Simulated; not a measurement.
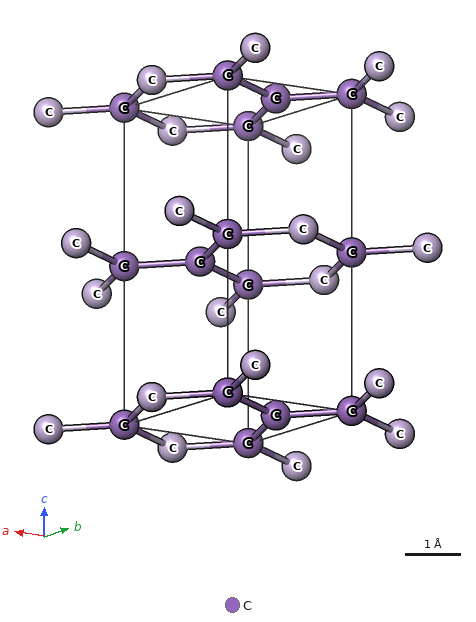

*The input geometry (ball-and-stick view of the cell of the calculation, seen at an oblique angle; neighbours outside the cell are drawn fainter).*

Near neighbours in the crystal (not all of them lie inside the picture): C has 3 C at 1.42 Å.

Run report: C, single-point calculation

System: C (P6₃/mmc, 4 atoms in the cell).
Method: DFT, PBE, dispersion d3bj, plane waves, PAW, no spin polarisation.

The structure derives from an entry of the Crystallography Open Database.

## Log
```
Engine: dft, x86_64-unknown-linux-gnu
Pseudopotentials: kind: paw
Pseudopotential: C, paw, valence charge 4, recommended cutoff 420 eV (normal), C.paw
Functional definition: PBE
  parameter kappa = 0.804
  parameter beta = 0.06672455060314922
  exchange = pbe_x(kappa = kappa, mu = beta*pi^2/3)
  correlation = pbe_c(beta = beta)
Crystal: 4 atoms, lattice volume = 33.331 Å³
Basis set: ecut = 420 eV, 639 PW (Γ), exchange–correlation on 72×72×180 points (64 copies of the dense FFT grid, shifted against one another)
Bands: 12, of which v1, the nominal top of the filled ones, is band 8 counted from 1 (7 counted from 0)
Symmetry: 24 space group operations
Space group: P63/mmc (ITA 194), of the structure as read, at distance tolerance 3.2e-5 Å
k-points: 148 of 1944
Non-local potential: C, projectors of the file, l = 0: 2, l = 1: 2, l = 2: 1
PAW form: soft (Blöchl's): semilocal exchange-correlation on the pseudo side does not see the compensation charge
PAW one-centre angular grid: C, 110 points (default); XC on 64 Gauss nodes
Initial density: superposition of atomic densities (neutral atoms: chi_scale 0, normalization atom), corrected by the library's trained network
Initial wavefunctions: pseudopotential atomic-orbital guess
Functional: x = pbe(κ = 0.804, μ = 0.2195149727645171), c = pbe(β = 0.06672455060314922)
SCF iter   1: F=—  HF=-1004.322223 eV  |F-HF|=—  |Δ(HF+E_count)|=         —  Δρ=2.78e-3  dr2=1.54e-3  ethr=1.77e-3  ⟨swp⟩=5.4  Hψ=9547  notcnv=0
preconditioner: auto → none  [metal: Δε(μ)=0.030 eV  Ē_g=15.860 eV  σ=0.050 eV  W_gap=0.15  n_scr=4 (ndim 8)  ℏωp=25.7 eV  f_vac=0.000  D(μ)=0.14/eV (n_scr^D=0)  sad-step TF]
SCF iter   2: F=—  HF=-1004.323340 eV  |F-HF|=—  |Δ(HF+E_count)|=   1.12e-3  Δρ=1.63e-3  dr2=5.69e-4  ethr=9.65e-6  ⟨swp⟩=2.4  Hψ=4071  notcnv=0
SCF iter   3: F=—  HF=-1004.323742 eV  |F-HF|=—  |Δ(HF+E_count)|=   4.02e-4  Δρ=2.39e-4  dr2=7.91e-6  ethr=3.56e-6  ⟨swp⟩=2.0  Hψ=3141  notcnv=0
SCF iter   4: F=—  HF=-1004.323744 eV  |F-HF|=—  |Δ(HF+E_count)|=   2.18e-6  Δρ=9.03e-5  dr2=7.87e-7  ethr=4.94e-8  ⟨swp⟩=2.5  Hψ=2968  notcnv=0
iter 5 did not close the SCF: its close was put off for the readings that it lacked (scf_convergence_deferred on its scf_iter line)
SCF iter   5: F=-1004.323745 eV  HF=-1004.323745 eV  |F-HF|=1.93e-8  |Δ(HF+E_count)|=   1.06e-6  Δρ=1.69e-5  dr2=4.41e-8  ethr=4.92e-9  ⟨swp⟩=2.0  Hψ=2869  notcnv=0
SCF iter   6: F=-1004.323745 eV  HF=-1004.323745 eV  |F-HF|=1.06e-9  |Δ(HF+E_count)|=   9.51e-9  Δρ=4.70e-6  dr2=2.76e-9  ethr=2.75e-10  ⟨swp⟩=2.3  Hψ=6580  notcnv=0
SCF 1 converged in 6 iterations: F = -1004.323745 eV  dr2 = 2.76e-9
  greatest PAW one-centre occupation: 0.675 electrons in one spin orbital (limit 2), on the C atom at site 1 (counted from 0), in its partial waves of l = 0
```

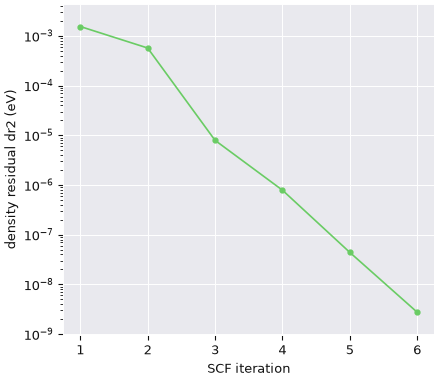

*Convergence of the self-consistent field: density residual dr2 against the SCF iteration.*

The residual falls at every step.

```
SCF converged after 6 iterations
Free energy (F): -1004.323745 eV
Harris-Foulkes:  -1004.323745 eV  (|F-HF|=1.06e-9)
Internal energy: -1004.322772 eV  (E = F + TS)
E sigma→0 (E₀):  -1004.323258 eV
Entropy (-TS):   -0.000974 eV (-0.243 meV/atom)
Fermi energy:    7.622390 eV
--- Per-component energies (eV) ---
  E_band       = -24.030789
  E_kinetic    = 364.828928
  E_local      = -558.374951  (includes V_loc(G=0)·N_el)
  E_nonlocal   = 109.439774
  E_hartree    = 162.838853
  E_xc         = -192.405043
  E_vxc        = -238.283640  (∫ρ·V_xc dr)
  E_paw        = -397.461541  (= ΣΔE_a)
  E_vpaw       = -27.317933  (= ΣTr[D̂ρ^β])
  E_aug_tail   = 0.000027  (compensation charges beyond the density's cutoff)
  E_ewald      = -492.522554
  E_disp       = -0.666265  (pairwise vdW)
  E_smearing   = -0.000974  (= −TS)
  E_closure    = 0.000000  (closes the sum)
  Σ components = -1004.323745   (vs F -1004.323745, Δ=0.00e0)
--- Forces (eV/Å), atoms counted from 1 ---
  atom   1  C      0.00000000     0.00000000     0.00000000
  atom   2  C     -0.00000000    -0.00000000     0.00000000
  atom   3  C      0.00000000    -0.00000000     0.00000000
  atom   4  C      0.00000000     0.00000000     0.00000000
  max |Σ_I F_I| component: 7.40e-17 eV/Å
--- Stress (GPa, compression-positive) ---
        2.717832      -0.000000       0.000000
        0.000000       2.717832       0.000000
        0.000000       0.000000       2.715474
  P = ⅓ Tr σ = 2.7170 GPa (27.170 kbar)
--- Band table (eV; the first three rows and the last of 148) ---
  k-point 0: bands = ["-12.1301", "-11.6827", "-1.1656", "1.3862", "4.6268", "4.6268", "4.6580", "4.6580", "12.4097", "16.0163", "16.0163", "16.0971"]
  k-point 1: bands = ["-12.1026", "-11.7155", "-1.0229", "1.1712", "4.6292", "4.6292", "4.6567", "4.6567", "12.8158", "16.0217", "16.0217", "16.0920"]
  k-point 2: bands = ["-12.0259", "-11.8028", "-0.6187", "0.6302", "4.6349", "4.6349", "4.6506", "4.6506", "13.9229", "16.0363", "16.0363", "16.0757"]
  k-point 147: bands = ["-4.9566", "-4.9566", "-4.9445", "-4.9445", "-2.9467", "-2.9467", "7.6212", "7.6212", "7.6528", "7.6528", "17.7856", "17.7856"]
```

This output came from the following input.

## Input file
```yaml
crystal:
  lattice:
    - [2.4598709464, 0.0, 0.0]
    - [-1.2299354732, 2.1303107296, 0.0]
    - [0.0, 0.0, 6.3604639304]
  atoms:
    - { symbol: C, position: [0.0, 0.0, 0.0025] }
    - { symbol: C, position: [0.0, 0.0, 0.5025] }
    - { symbol: C, position: [0.3333333333, 0.6666666667, 0.0025] }
    - { symbol: C, position: [0.6666666667, 0.3333333333, 0.5025] }
basis:
  ecutwfc: 420
  xc_grid: 4
kpoints:
  mp_grid: { grid: [18, 18, 6] }
hamiltonian:
  xc: pbe
  dispersion: d3bj
scf:
  occupations: { method: fermi_dirac, width: 0.05 }
output:
  forces: true
  eigenvalues: true
  stress: true
```

Command:
```bash
dft run input.yaml --threads 1 --pin off --max-ram 2560MiB --backend cpu --events-out ev --progress --plain --runs-dir out
```

## Key numbers

- outcome: converged
- space group (tolerance 0.01 Å): P6₃/mmc (194)
- electrons treated: 16
- free energy: −1004.3237 eV
- Fermi energy: 7.622 eV
- gap on the k-point mesh: none (metallic)
- pressure: 2.72 GPa
- largest force (length of the vector): under 0.001 eV/Å
- hardware: 1 thread of Intel Xeon @ 2.70GHz, 189 GiB of memory available, shared host
- wall time: 3.3 s
- peak memory: 0.38 GiB

## Remarks

Settings chosen away from the usual ones: basis.xc_grid set to 4; scf.occupations.method set to fermi_dirac (from gaussian); scf.occupations.width set to 0.05 (from 0.1).
